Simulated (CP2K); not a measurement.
# C2H5Br (bromoethane) at SVWN5/6-31G(d) (spherical functions)

We compute a single-point energy of C2H5Br (bromoethane). 

The results are computed with CP2K 2026.2.

5 further runs of the same task are left out: 5 that didn't finish.

**Measured values to compare with.**

From NIST CCCBDB, for the gas: dipole moment 2.03 D.

The runs below are set against these values where they give the same quantity.

### Step 1. The system as given

C2H5Br has 8 atoms, charge 0, and is taken as a singlet. SMILES: `CCBr`. Geometry: relaxed at PBE0-D4/def2-TZVP.

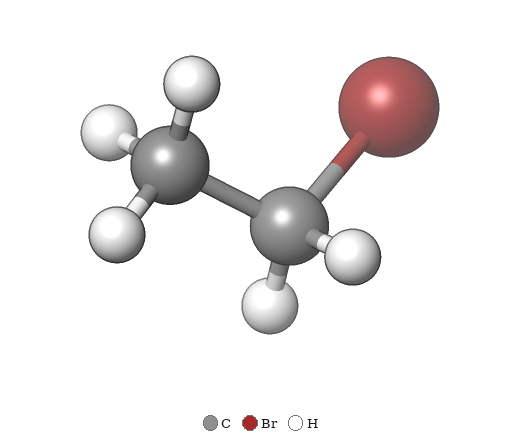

Viewed from a chosen angle; carbon grey, bromine red, hydrogen white.

### Step 2. The energy at SVWN5/6-31G(d) (spherical functions)

Contents of mol.inp:

```
&GLOBAL
   PROJECT_NAME mol
   RUN_TYPE ENERGY
   PRINT_LEVEL MEDIUM
&END

&FORCE_EVAL
   METHOD QS
   &DFT
      BASIS_SET_FILE_NAME ./6_31gs.basis
      POTENTIAL_FILE_NAME POTENTIAL
      # Quickstep
      &QS
         METHOD GAPW
         EPS_DEFAULT 1.0E-10
      &END
      &MGRID
         CUTOFF 280
         REL_CUTOFF 50
         NGRIDS 4
      &END
      &POISSON
         PERIODIC NONE
         POISSON_SOLVER MULTIPOLE
      &END
      &SCF
         SCF_GUESS ATOMIC
         EPS_SCF 1.0E-06
         MAX_SCF 40
         &OT
            MINIMIZER DIIS
            PRECONDITIONER FULL_ALL
         &END
         &OUTER_SCF
            EPS_SCF 1.0E-06
            MAX_SCF 10
         &END
      &END
      # functional
      &XC
         &XC_FUNCTIONAL
            &LDA_X
            &END
            &LDA_C_VWN
            &END
         &END
      &END
      &PRINT
         &MOMENTS
            PERIODIC F
            REFERENCE COM
            MAX_MOMENT 1
         &END
         &MO_CUBES
            NLUMO 3
            NHOMO -1
            WRITE_CUBE F
         &END
         &LOWDIN ON
         &END
         &HIRSHFELD OFF
         &END
      &END
   &END
   &SUBSYS
      # box in angstrom
      &CELL
         ABC 10.4 9.7 9.2
         PERIODIC NONE
      &END
      &COORD
         UNIT bohr
         C     -0.8108815     1.1151274    -0.6213419
         C      0.4592034    -1.2079129     0.4204641
         Br     3.7690588    -0.4221648     1.8375697
         H     -2.6573329     0.5979093    -1.3970745
         H      0.3078364     1.9660711    -2.1291544
         H     -1.1013324     2.5309102     0.8484870
         H      0.8103146    -2.6272862    -1.0251764
         H     -0.6026337    -2.0609353     1.9607798
      &END
      &TOPOLOGY
         &CENTER_COORDINATES
         &END
      &END
      &KIND C
         BASIS_SET 6-31Gs
         POTENTIAL ALL
         LEBEDEV_GRID 194
         RADIAL_GRID 100
      &END
      &KIND Br
         BASIS_SET 6-31Gs
         POTENTIAL ALL
         LEBEDEV_GRID 194
         RADIAL_GRID 100
      &END
      &KIND H
         BASIS_SET 6-31Gs
         POTENTIAL ALL
         LEBEDEV_GRID 194
         RADIAL_GRID 100
      &END
   &END
&END
```

Command:

```sh
OMP_NUM_THREADS=1 cp2k.psmp mol.inp > mol.out
```

Log:

```text
CP2K| version string:                                       CP2K version 2026.2
 CP2K| Input file name                                                   mol.inp

 GLOBAL| Basis set file name                                      ./6_31gs.basis
 GLOBAL| Potential file name                                           POTENTIAL
 GLOBAL| Coordinate file name                                      __STD_INPUT__
 GLOBAL| Method name                                                        CP2K
 GLOBAL| Project name                                                        mol
 GLOBAL| Run type                                                         ENERGY
 GLOBAL| FFT library                                                       FFTW3
 GLOBAL| Diagonalization library                                       ScaLAPACK
 GLOBAL| Global print level                                               MEDIUM
 GLOBAL| Total number of message passing processes                             1
 GLOBAL| Number of threads for this process                                    1
 GLOBAL| CPU model name                                                  UNKNOWN

 CELL| Volume [angstrom^3]:                                           928.096000
 CELL| Vector a [angstrom]:      10.400     0.000     0.000   |a| =    10.400000
 CELL| Vector b [angstrom]:       0.000     9.700     0.000   |b| =     9.700000
 CELL| Vector c [angstrom]:       0.000     0.000     9.200   |c| =     9.200000
 CELL| Angle (b,c), alpha [degree]:                                    90.000000
 CELL| Angle (a,c), beta  [degree]:                                    90.000000
 CELL| Angle (a,b), gamma [degree]:                                    90.000000
 CELL| Numerically orthorhombic:                                             YES
 CELL| Periodicity                                                          NONE

 GENERATE|  Preliminary Number of Bonds generated:                             0
 GENERATE|  Achieved consistency in connectivity generation.

 PW_GRID| Information for grid number                                          1
 PW_GRID| Cutoff [a.u.]                                                     29.4
 PW_GRID| spherical cutoff:                                                   NO
 PW_GRID|   Bounds   1              0      49                Points:          50
 PW_GRID|   Bounds   2              0      49                Points:          50
 PW_GRID|   Bounds   3              0      49                Points:          50
 PW_GRID| Volume element (a.u.^3)  0.5010E-01     Volume (a.u.^3)      6263.1023
 PW_GRID| Grid span                                                    HALFSPACE

 DFT| Spin restricted Kohn-Sham (RKS) calculation                            RKS
 DFT| Multiplicity                                                             1
 DFT| Number of spin states                                                    1
 DFT| Charge                                                                   0
 DFT| Self-interaction correction (SIC)                                       NO
 DFT| Cutoffs: density                                              1.000000E-10
 DFT|          gradient                                             1.000000E-10
 DFT|          tau                                                  1.000000E-10
 DFT|          cutoff_smoothing_range                               0.000000E+00
 DFT| XC density smoothing                                                  NONE
 DFT| XC derivatives                                                          PW

 FUNCTIONAL| LDA_X:
 FUNCTIONAL| {scale=1.000, spin-unpolarized}
 FUNCTIONAL| LDA_C_VWN:
 FUNCTIONAL| {scale=1.000, spin-unpolarized}

 QS| Method:                                                                GAPW
 QS| Density plane wave grid type                        NON-SPHERICAL FULLSPACE
 QS| Number of grid levels:                                                    4
 QS| Density cutoff [a.u.]:                                                140.0
 QS| Multi grid cutoff [a.u.]: 1) grid level                               140.0
 QS|                           2) grid level                                46.7
 QS|                           3) grid level                                15.6
 QS|                           4) grid level                                 5.2
 QS| Grid level progression factor:                                          3.0
 QS| Relative density cutoff [a.u.]:                                        25.0
 QS| Interaction thresholds: eps_pgf_orb:                                1.0E-05
 QS|                         eps_filter_matrix:                          0.0E+00
 QS|                         eps_core_charge:                            1.0E-12
 QS|                         eps_rho_gspace:                             1.0E-10
 QS|                         eps_rho_rspace:                             1.0E-10
 QS|                         eps_gvg_rspace:                             1.0E-05
 QS|                         eps_ppl:                                    1.0E-02
 QS|                         eps_ppnl:                                   1.0E-07
 QS| GAPW|      One center basis from orbital basis primitives
 QS| GAPW|                   eps_fit:                                    1.0E-04
 QS| GAPW|                   eps_iso:                                    1.0E-12
 QS| GAPW|                   eps_svd:                                    1.0E-08
 QS| GAPW|                   eps_cpc:                                    1.0E-10
 QS| GAPW|   atom-r-grid: quadrature:                                     GC_LOG
 QS| GAPW|      atom-s-grid:  max l :                                          4
[... 194 lines left out ...]
  Decoupling Energy:                                               0.0237079326
[... 3 lines left out ...]
  Decoupling Energy:                                               0.0062317142
[... 3 lines left out ...]
  Decoupling Energy:                                               0.0031653490
[... 3 lines left out ...]
  Decoupling Energy:                                               0.0006630090
[... 3 lines left out ...]
  Decoupling Energy:                                               0.0004066672
[... 3 lines left out ...]
  Decoupling Energy:                                               0.0002417510
[... 3 lines left out ...]
  Decoupling Energy:                                               0.0001894881
[... 3 lines left out ...]
  Decoupling Energy:                                               0.0001477357
[... 3 lines left out ...]
  Decoupling Energy:                                               0.0001317258
[... 3 lines left out ...]
  Decoupling Energy:                                               0.0001093536
[... 3 lines left out ...]
  Decoupling Energy:                                               0.0000920971
[... 3 lines left out ...]
  Decoupling Energy:                                               0.0000873922
[... 3 lines left out ...]
  Decoupling Energy:                                               0.0000726226
[... 3 lines left out ...]
  Decoupling Energy:                                               0.0000615664
[... 3 lines left out ...]
  Decoupling Energy:                                               0.0000594133
[... 3 lines left out ...]
  Decoupling Energy:                                               0.0000544204
[... 3 lines left out ...]
  Decoupling Energy:                                               0.0000440784
[... 3 lines left out ...]
  Decoupling Energy:                                               0.0000413222
[... 3 lines left out ...]
  Decoupling Energy:                                               0.0000287830
[... 3 lines left out ...]
  Decoupling Energy:                                               0.0000343746
[... 15 lines left out ...]
  Core Hamiltonian energy:                                  -2086.70267160462663
[... 1 line left out ...]
  Exchange-correlation energy:                                -15.68259455893479
[... 6 lines left out ...]
  outer SCF iter =    1 RMS gradient =   0.10E-02 energy =      -2648.7352162269
[... 14 lines left out ...]
  Decoupling Energy:                                               0.0000158987
[... 3 lines left out ...]
  Decoupling Energy:                                               0.0000193547
[... 3 lines left out ...]
  Decoupling Energy:                                               0.0000276791
[... 1 line left out ...]
  Decoupling Energy:                                               0.0000279484
     6 OT DIIS     0.15E+00    0.5     0.00001324     -2648.7540105862 -6.79E-07
  Decoupling Energy:                                               0.0000278915
     7 OT DIIS     0.15E+00    0.5     0.00000358     -2648.7540106067 -2.04E-08
  Decoupling Energy:                                               0.0000278840
     8 OT DIIS     0.15E+00    0.5     0.00000082     -2648.7540106102 -3.50E-09

  *** SCF run converged in     8 steps ***

  Electronic density on regular grids:        -27.8046639270       24.1953360730
  Core density on regular grids:               52.0000000000        0.0000000000
  Hard and soft densities (Lebedev):          -66.2676816770      -42.0723494216
  Total Rho_soft + Rho1_hard - Rho1_soft      -51.9999961824
  Total charge density (r-space):               0.0000038176
  Total Rho_soft + Rho0_soft (g-space):        -0.0000003628

  Overlap energy of the core charge distribution:               0.00000452984064
  Self energy of the core charge distribution:               -756.41010287845097
  Core Hamiltonian energy:                                  -2086.68008366829690
  Hartree energy:                                             124.76735575784315
  Exchange-correlation energy:                                -15.69797933862784

  GAPW| Exc from hard and soft atomic rho1:                   -83.96899243743761
  GAPW| local Eh = 1 center integrals:                        169.23578742494794

  Total energy:                                             -2648.75401061018147

  outer SCF iter =    2 RMS gradient =   0.82E-06 energy =      -2648.7540106102
  outer SCF loop converged in   2 iterations or   48 steps

 !-----------------------------------------------------------------------------!
                     Mulliken Population Analysis

 #  Atom  Element  Kind  Atomic population                           Net charge
       1     C        1          6.534627                             -0.534627
       2     C        1          6.395918                             -0.395918
       3     Br       2         35.107755                             -0.107755
[... 4 lines of this table left out ...]
       8     H        3          0.779382                              0.220618
 # Total charge                             52.000000                  0.000000

 !-----------------------------------------------------------------------------!

 LOWDIN POPULATION ANALYSIS

 #  Atom  Element  Kind  Atomic population                           Net charge
       1     C        1          6.423826                             -0.423826
       2     C        1          6.302347                             -0.302347
       3     Br       2         35.063354                             -0.063354
[... 4 lines of this table left out ...]
       8     H        3          0.839549                              0.160451
 # Total charge                             52.000000                  0.000000

 ELECTRIC/MAGNETIC MOMENTS
  Reference Point [Bohr]             11.96579674      8.89732115     10.08615877
  Charges
    Electronic=    -52.00000000    Core=    52.00000000    Total=     0.00000000
  Dipoles are based on the traditional operator.
  Dipole moment [Debye]
    X= -0.2077997E+01 Y= -0.2844644E+00 Z= -0.9402914E+00  Total=      2.2985083

  Eigenvalues of the occupied subspace spin            1
 ---------------------------------------------
    -480.12718777    -61.71367722    -55.69277985    -55.68850774
     -55.68848231     -9.82952830     -9.77694302     -8.37495029
      -6.27411292     -6.26071225     -6.26061103     -2.47728217
      -2.47372805     -2.47365817     -2.46369569     -2.46369356
      -0.75034661     -0.66327458     -0.55490314     -0.42610734
      -0.40197405     -0.36441888     -0.32737194     -0.31826007
      -0.24058971     -0.23882564
 Fermi Energy [eV] :   -6.498776

  Using OT eigensolver for additional unoccupied orbitals spin            1
  Lowest Eigenvalues of the unoccupied subspace spin            1
 -----------------------------------------------------
 WARNING : did not converge in ot_eigensolver
 number of iterations          299  exceeded maximum
 current gradient / target gradient   2.9046237065647178E-004  /    1.0000000000000001E-005
      -0.03182069      0.06551791      0.10405248

 HOMO - LUMO gap [eV] :    5.632891

 ENERGY| Total FORCE_EVAL ( QS ) energy [hartree]          -2648.754010610181467

 MEMORY| Estimated peak process memory [MiB]                                 511

 -------------------------------------------------------------------------------
 ----                             MULTIGRID INFO                            ----
 -------------------------------------------------------------------------------
 count for grid        1:          14992          cutoff [a.u.]          140.00
 count for grid        2:            889          cutoff [a.u.]           46.67
 count for grid        3:            311          cutoff [a.u.]           15.56
 count for grid        4:             20          cutoff [a.u.]            5.19
 total gridlevel count  :          16212

 -------------------------------------------------------------------------------
 -                                                                             -
 -                                T I M I N G                                  -
 -                                                                             -
 -------------------------------------------------------------------------------
 SUBROUTINE                       CALLS  ASD         SELF TIME        TOTAL TIME
                                MAXIMUM       AVERAGE  MAXIMUM  AVERAGE  MAXIMUM
 CP2K                                 1  1.0    0.013    0.013   24.892   24.892
 qs_energies                          1  2.0    0.000    0.000   24.610   24.610
 scf_env_do_scf                       1  3.0    0.000    0.000   23.140   23.140
 scf_env_do_scf_inner_loop           48  4.0    0.003    0.003   22.275   22.275
 qs_ks_update_qs_env                 50  5.0    0.000    0.000   19.164   19.164
 rebuild_ks_matrix                   48  6.0    0.000    0.000   19.162   19.162
 qs_ks_build_kohn_sham_matrix        48  7.0    0.006    0.006   19.162   19.162
 xc_functional_eval                1632 10.1    0.004    0.004    9.260    9.260
 libxc_lda_eval                    1632 11.1    9.253    9.253    9.256    9.256
 qs_vxc_create                       48  8.0    0.001    0.001    7.127    7.127
 xc_vxc_pw_create                    48  9.0    0.155    0.155    7.126    7.126
 xc_rho_set_and_dset_create          48 10.0    0.003    0.003    6.949    6.949
 fft_wrap_pw1pw2                    533  9.4    0.006    0.006    6.817    6.817
 fft_wrap_pw1pw2_140                242 10.2    0.056    0.056    6.331    6.331
 fft3d_s                            534 11.3    4.187    4.187    4.198    4.198
 -------------------------------------------------------------------------------

 -------------------------------------------------------------------------------
```

It took 25 s on 1 thread of Arm Neoverse V1, shared host; peak memory 0.5 GiB.

### Step 3. Summary of results

Level: SVWN5/6-31G* (spherical functions).

| quantity | value |
| --- | --- |
| total energy | -2648.75401 Eh |
| dipole moment | 2.30 D |
| HOMO energy | -6.50 eV |
| LUMO energy | -0.87 eV |
| HOMO–LUMO gap | 5.63 eV |

**Reading.** Experiment gives 2.03 D for the dipole moment (NIST CCCBDB), so the computed value is 0.27 D (13 %) too high.
